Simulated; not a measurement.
**Run report: NiTe, single-point calculation**

System: NiTe (P6₃/mmc, 4 atoms in the cell).
Method: DFT PBE, scalar-relativistic, plane waves, PAW, spin-polarised.

The structure derives from an entry of the Crystallography Open Database. It belongs to a series of runs on one base structure; here: bands on a fine mesh, Fermi surface.

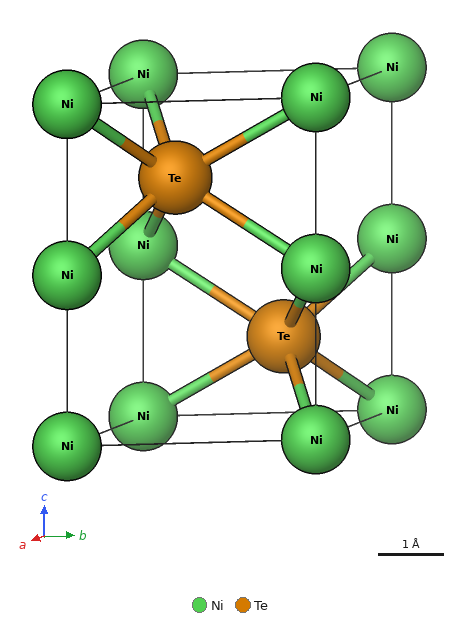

**Figure 1.** The input geometry (ball-and-stick view of the cell of the calculation, seen slightly off an axis). An atom can appear more than once, as a periodic image.

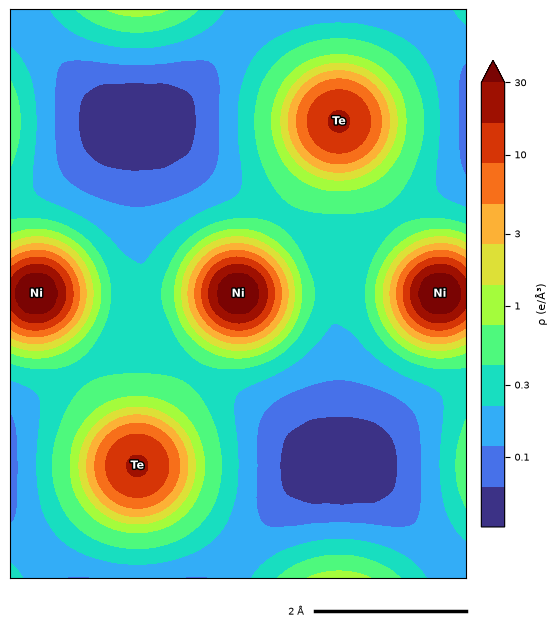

**Figure 2.** Valence pseudo-density on the (110) plane of the conventional cell. Atoms in the plane: Ni and Te. Ni–Te (2.65 Å): the density is about 0.38 e/Å³ at the midpoint. Away from the nuclei the density in this plane falls to 0.03 e/Å³ at its lowest. The fields are those of the smooth PAW valence density.

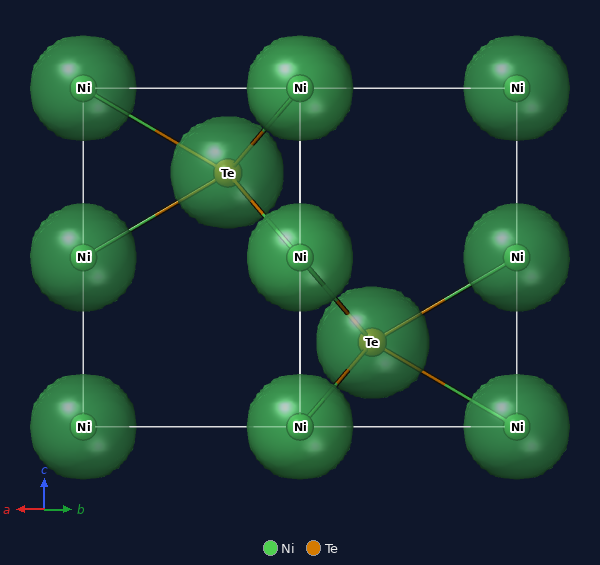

**Figure 3.** Isosurface of the valence pseudo-density at 0.8 e/Å³ (green), seen along [110]. Sticks mark near contacts. The outline is the cell set on symmetry axes. At this value the density breaks into separate islands; it holds about 75 % of the electrons treated as valence (semicore included). It is pinched off along the Ni–Te (2.65 Å) contacts. On the grid the lowest density along these lines, outside the cores, is 0.36 e/Å³ (Ni–Te, 2.65 Å).

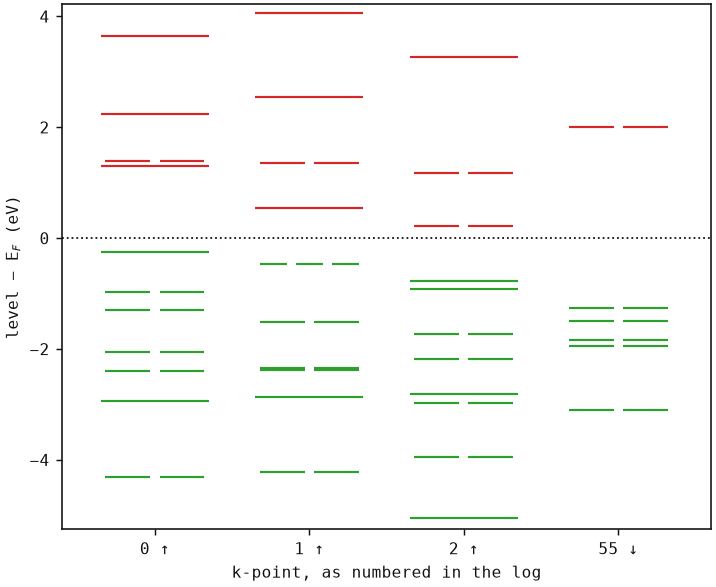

**Figure 4.** Kohn–Sham levels near the Fermi level (dotted) at the few k-points that the log prints; levels within 0.02 eV of each other stand side by side. The system is metallic on the full mesh.

The input and output of the run follow.

## Input file
```yaml
crystal:
  lattice:
    - [3.9569987521, 0.0, 0.0]
    - [-1.9784993761, 3.426861442, 0.0]
    - [0.0, 0.0, 5.3539997897]
  atoms:
    - { symbol: Ni, position: [0.0, 0.0, 0.0], spin: 0.05 }
    - { symbol: Ni, position: [0.0, 0.0, 0.5], spin: 0.05 }
    - { symbol: Te, position: [0.3333333333, 0.6666666667, 0.25] }
    - { symbol: Te, position: [0.6666666667, 0.3333333333, 0.75] }
basis:
  ecutwfc: 420
  ecutrho_ratio: 4
kpoints:
  mp_grid: { grid: [10, 10, 6] }
hamiltonian:
  xc: pbe
scf:
  occupations: { method: gaussian, width: 0.05 }
  lower_state_search: "off"
output:
  forces: true
  stress: true
  eigenvalues: true
  populations: true
  eigenstates:
    nscf_kmesh: { grid: [14, 14, 8] }
    de_dk: true
    e_range: [-2.5, 2.5]
  write_density: true
  write_potential: true
  elf: true
  volumetric_format: npy
magnetization:
  spin_polarized: true
checkpoint:
  read: start.run
  write: ck
  compress: false
  write_wavefunctions: false
  write_every: 100000
```

Launched with:
```bash
dft run input.yaml --threads 4 --pin off --max-ram 9216MiB --backend cpu --events-out ev --progress --plain --runs-dir out
```

## The program's output
```
Warning: checkpoint.read: spin seed differs: saved 85cbaeeaabf2…, current 0d2f6392dab1…; the loaded state replaces the seed-built initial guess (but the starting_ns of a DFT+U solve that opens without the state's occupation matrices), so the run may converge into the producing seed's basin, or, where the symmetry group that follows from this deck's starting moments and starting_ns does not hold the saved magnetisation, lose that magnetisation at its first build. Where atoms have moved since the state was saved, this difference can also decide whether moments are moved with them. A self-consistent run of this deck without the state starts from its starting moments and, under a DFT+U term, its starting_ns
Engine: dft, aarch64-unknown-linux-gnu
Pseudopotentials: kind: paw
Pseudopotential: Ni, paw, valence charge 18, recommended cutoff 420 eV (normal), Ni.paw
Pseudopotential: Te, paw, valence charge 16, recommended cutoff 420 eV (normal), Te.paw
Functional definition: PBE
  parameter kappa = 0.804
  parameter beta = 0.06672455060314922
  exchange = pbe_x(kappa = kappa, mu = beta*pi^2/3)
  correlation = pbe_c(beta = beta)
Crystal: 4 atoms, lattice volume = 72.601 Å³
Basis set: ecut = 420 eV, 1421 PW (Γ), exchange–correlation on 54×54×72 points (8 copies of the dense FFT grid, shifted against one another)
Bands: 41, of which v1, the nominal top of the filled ones, is band 34 counted from 1 (33 counted from 0)
Symmetry: 24 space group operations
Space group: P63/mmc (ITA 194), of the structure as read, at distance tolerance 4.2e-5 Å
Magnetic group: BNS 194.263 (UNI 1493), of the structure as read, at distance tolerance 4.2e-5 Å
k-points: 56 of 600
Non-local potential: Ni, projectors of the file, l = 0: 3, l = 1: 2, l = 2: 3, l = 3: 1
Non-local potential: Te, projectors of the file, l = 0: 2, l = 1: 2, l = 2: 2, l = 3: 2
PAW form: soft (Blöchl's): semilocal exchange-correlation on the pseudo side does not see the compensation charge
PAW one-centre angular grid: Ni, 590 points (default); XC on 64 Gauss nodes
PAW one-centre angular grid: Te, 590 points (default); XC on 64 Gauss nodes
Initial density: read from a saved state, or passed on in memory by an earlier SCF of this step, an earlier step, the calling program or the single point that the run made first
Stability of the state it starts from, as read at its close in the collinear treatment: not read negative (Ritz values of 1 − χ₀K, real part plus size of imaginary part, from 0.81 to 0.90, by its mixing steps under the symmetry group of the SCF that read it); its run was given moments
Starting moments: Σ|m| = 0.1 μB on 2 of 4 sites; this step starts from the density that it was given
Initial wavefunctions: pseudopotential atomic-orbital guess
Functional: x = pbe(κ = 0.804, μ = 0.2195149727645171), c = pbe(β = 0.06672455060314922)
iter 1 solved again at ethr=8.23e-8 eV; its pass at ethr=3.10e-3 eV (dr2=5.60e-5 eV) is discarded
SCF iter   1: F=—  HF=-25640.033356 eV  |F-HF|=—  |Δ(HF+E_count)|=         —  Δρ=1.64e-6 (↑1.64e-6 ↓1.64e-6)  dr2=7.09e-9  dr2_m=5.03e-14  M=-0.000 μB ∫|m|=0.000 μB  β_m=0.30  ethr=8.23e-8  ⟨swp⟩=3.7  Hψ=31447  notcnv=0
eigensolver tolerance schedule: the retry pair's looser diagonalisation over-reported the residual by 7895.01 of it (diagonalisation noise at 0.27 of the residual, at the tolerance the schedule requests for it); recorded, not acted on — ethr = c·dr2/N_el stays at c = 1.0e-1
preconditioner: auto → Kerker (q_TF=auto, 2.699 Å⁻¹)  [metal: Δε(μ)=0.017 eV  Ē_g=8.065 eV  σ=0.050 eV  W_gap=0.19  n_scr=22 (ndim 8)  ℏωp=24.7 eV  f_vac=0.011  D(μ)=3.47/eV (n_scr^D=22)]
spin=Collinear: Kerker preconditioning applied to the charge; magnetization (m = ρ↑ − ρ↓) channel mixes plain (no charge-response kernel on spin).
SCF iter   2: F=—  HF=-25640.033354 eV  |F-HF|=—  |Δ(HF+E_count)|=   2.13e-6  Δρ=4.52e-7 (↑4.52e-7 ↓4.48e-7)  dr2=2.29e-10  dr2_m=2.27e-14  M=0.000 μB ∫|m|=0.000 μB  β_m=0.28  ethr=1.04e-11  ⟨swp⟩=3.0  Hψ=10323  notcnv=0
SCF iter   3: F=—  HF=-25640.033354 eV  |F-HF|=—  |Δ(HF+E_count)|=  7.28e-11  Δρ=1.94e-7 (↑1.91e-7 ↓1.94e-7)  dr2=1.85e-10  dr2_m=1.56e-14  M=0.000 μB ∫|m|=0.000 μB  β_m=0.42  ethr=1.00e-12  ⟨swp⟩=8.1  Hψ=24804  notcnv=0
SCF iter   4: F=—  HF=-25640.033354 eV  |F-HF|=—  |Δ(HF+E_count)|=  2.55e-11  Δρ=1.44e-7 (↑1.44e-7 ↓1.43e-7)  dr2=2.95e-11  dr2_m=3.41e-15  M=0.000 μB ∫|m|=0.000 μB  β_m=0.57  ethr=1.00e-12  ⟨swp⟩=1.0  Hψ=4592  notcnv=0
SCF iter   5: F=-25640.033354 eV  HF=-25640.033354 eV  |F-HF|=1.09e-11  |Δ(HF+E_count)|=    0.00e0  Δρ=7.32e-8 (↑7.32e-8 ↓7.28e-8)  dr2=8.53e-12  dr2_m=5.18e-16  M=0.000 μB ∫|m|=0.000 μB  ethr=1.00e-12  ⟨swp⟩=5.1  Hψ=17739  notcnv=0
WARN: the starting moments were not kept: the SCF closed with an absolute magnetisation of 3.8e-8 μB, where they sum to 0.1 μB in size (2 sites). That is at most 0.1 of that sum. Measured as dr2_m measures the in/out step, that magnetisation stands 7.9e-17 eV from none, at or under the dr2_threshold of 1.0e-11 eV: it is no larger than a step whose dr2_m would equal this threshold. The system may hold no moment; this SCF shows only that its start led to no more than that. This SCF took its magnetisation from a saved state (the deck's checkpoint.read, a session's seed or a resume), or from the single point or search that the run made first, and not from the starting moments. Where the run's atoms have moved since that state, how it is taken is a key of its own (checkpoint.density_extrapolation: follow_atoms, where typed, takes the whole of its magnetisation to them with its atoms, but for some exceptions; the density_extrapolation keyword of a session's seed is the same key). To be rid of a resumed run's state, run its deck in a fresh run directory. To be rid of the state of a single point that the run made first, give starting moments in the input or, where a deck that gives them still makes one, type scf.lower_state_search: off. To try another start, run it without that state.
SCF 1 converged in 5 iterations: F = -25640.033354 eV  dr2 = 8.53e-12
  greatest PAW one-centre occupation: 1.001 electrons in one spin orbital (limit 2), on the Ni atom at site 1 (counted from 0), in its partial waves of l = 1
NSCF: frozen V_eff on 120 k-points
SCF converged after 5 iterations
Magnetization: 0.0000 μB (34.0000 up, 34.0000 down)
Absolute magnetization: 0.0000 μB (∫|ρ↑−ρ↓|, with the PAW one-centre terms)
Spin contamination: 0.0000 ħ² per cell (⟨S²⟩ above its minimum at these occupations)
Per-site moments (μB) at R_I (Å): [(-5.473183433674976e-9, 1.0922188224359635), (-5.473183455138821e-9, 1.0922188224359635), (5.03154004767133e-9, 1.0922188224359635), (5.031540008594769e-9, 1.0922188224359635)]
Free energy (F): -25640.033354 eV
Harris-Foulkes:  -25640.033354 eV  (|F-HF|=1.09e-11)
Internal energy: -25640.029022 eV  (E = F + TS)
E sigma→0 (E₀):  -25640.031188 eV
Entropy (-TS):   -0.004332 eV (-1.083 meV/atom)
Fermi energy:    15.000030 eV
--- Per-component energies (eV) ---
  E_band       = -1033.841476
  E_kinetic    = 934.043713
  E_local      = -10289.457245  (includes V_loc(G=0)·N_el)
  E_nonlocal   = 665.267920
  E_hartree    = 4960.231345
  E_xc         = -418.982476
  E_vxc        = -428.274841  (∫ρ·V_xc dr)
  E_paw        = -12598.212443  (= ΣΔE_a)
  E_vpaw       = -1835.884262  (= ΣTr[D̂ρ^β])
  E_aug_tail   = 0.000779  (compensation charges beyond the density's cutoff)
  E_ewald      = -8892.920614
  E_smearing   = -0.004332  (= −TS)
  E_closure    = -0.000000  (closes the sum)
  Σ components = -25640.033354   (vs F -25640.033354, Δ=0.00e0)
--- Forces (eV/Å), atoms counted from 1 ---
  atom   1  Ni     0.00000000    -0.00000000    -0.00000000
  atom   2  Ni     0.00000000    -0.00000000     0.00000000
  atom   3  Te     0.00000000    -0.00000000     0.00000000
  atom   4  Te     0.00000000     0.00000000     0.00000000
  max |Σ_I F_I| component: 3.47e-18 eV/Å
--- Stress (GPa, compression-positive) ---
        3.741677       0.000000       0.000000
        0.000000       3.741677       0.000000
        0.000000       0.000000       0.808534
  P = ⅓ Tr σ = 2.7640 GPa (27.640 kbar)
--- Band table (eV; the first three rows and the last of 112) ---
  k-point 0 ↑: bands = ["-88.1200", "-88.1159", "-48.5643", "-48.5643", "-48.5595", "-48.5595", "-48.5361", "-48.4830", "-22.6473", "-22.6473", "-22.6404", "-22.6380", "-22.6295", "-22.6295", "-22.6291", "-22.6291", "-22.6278", "-22.6278", "0.6885", "3.8552", "8.0013", "10.6864", "10.6864", "12.0686", "12.6085", "12.6085", "12.9465", "12.9465", "13.6935", "13.6935", "14.0219", "14.0219", "14.7461", "16.3054", "16.3981", "16.3981", "17.2436", "18.6530", "20.2364", "20.2364", "22.3418"]
  k-point 1 ↑: bands = ["-88.1198", "-88.1162", "-48.5640", "-48.5640", "-48.5598", "-48.5598", "-48.5326", "-48.4866", "-22.6465", "-22.6465", "-22.6402", "-22.6381", "-22.6323", "-22.6323", "-22.6286", "-22.6286", "-22.6262", "-22.6262", "0.8182", "3.4370", "8.6035", "10.7791", "10.7791", "12.1352", "12.6186", "12.6186", "12.6617", "12.6617", "13.4786", "13.4786", "14.5262", "14.5262", "14.5316", "15.5349", "16.3483", "16.3483", "17.5366", "19.0561", "20.1015", "20.1015", "21.6459"]
  k-point 2 ↑: bands = ["-88.1190", "-88.1169", "-48.5631", "-48.5631", "-48.5607", "-48.5607", "-48.5229", "-48.4964", "-22.6443", "-22.6443", "-22.6398", "-22.6386", "-22.6366", "-22.6366", "-22.6274", "-22.6274", "-22.6255", "-22.6255", "1.2014", "2.6135", "9.9444", "11.0504", "11.0504", "12.0294", "12.0294", "12.1789", "12.8115", "12.8115", "13.2621", "13.2621", "14.0768", "14.2311", "15.2150", "15.2150", "16.1693", "16.1693", "18.2622", "19.4442", "19.9515", "19.9515", "20.7068"]
  k-point 55 ↓: bands = ["-88.1179", "-88.1179", "-48.5622", "-48.5622", "-48.5621", "-48.5621", "-48.5096", "-48.5096", "-22.6451", "-22.6451", "-22.6390", "-22.6390", "-22.6300", "-22.6300", "-22.6269", "-22.6269", "-22.6255", "-22.6255", "3.1771", "3.1771", "8.6670", "8.6670", "9.4340", "9.4340", "11.9015", "11.9015", "13.0552", "13.0552", "13.1688", "13.1688", "13.5015", "13.5015", "13.7410", "13.7410", "17.0079", "17.0079", "20.2833", "20.2833", "21.0883", "21.0883", "22.4574"]
--- Löwdin populations: 4 sites ---
  site symbol       q [e]    m [muB]
     0     Ni     17.6440    -0.0000
     1     Ni     17.6440    -0.0000
     2     Te     16.0801     0.0000
     3     Te     16.0801     0.0000
  spilling = 0.008116 (of n_electrons = 68.000000)
--- Fermi surface from the table of eigenstates, both spin states counted (twice the sheets' area in a run without spin) ---
  How far the three rows differ hints at the mesh's error and does not bound it.
  reading                E - E_F (eV)   area (Å⁻²)  resistivity times mean free path along x, y, z (Ω·m²), under one mean free path over the surface
  by tetrahedra                0.0782       30.758  1.0439e-15  1.0439e-15  9.0708e-16
  by the states' slopes        0.0027       34.380  1.1238e-15  1.1238e-15  6.2733e-16
  on every second point        0.1101       20.126  1.4905e-15  1.4905e-15  1.5793e-15
```

## Results in brief

| quantity | value |
| --- | --- |
| outcome | converged |
| space group (tolerance 0.01 Å) | P6₃/mmc (194) |
| electrons treated | 68 |
| free energy | −25640.0334 eV |
| Fermi energy | 15.000 eV |
| gap on the k-point mesh | none (metallic) |
| net moment of the cell | 0.00 μB |
| integrated absolute moment | 0.00 μB |
| pressure | 2.76 GPa |
| largest force (length of the vector) | under 0.001 eV/Å |
| hardware | 4 threads of Arm Neoverse V2, 24 GiB of memory available, shared host |
| wall time | 13 s (CPU time 50 s) |
| peak memory | 0.71 GiB |

## Notes

The program warns: some starting moments were not kept; the state was not tested for a lower one.
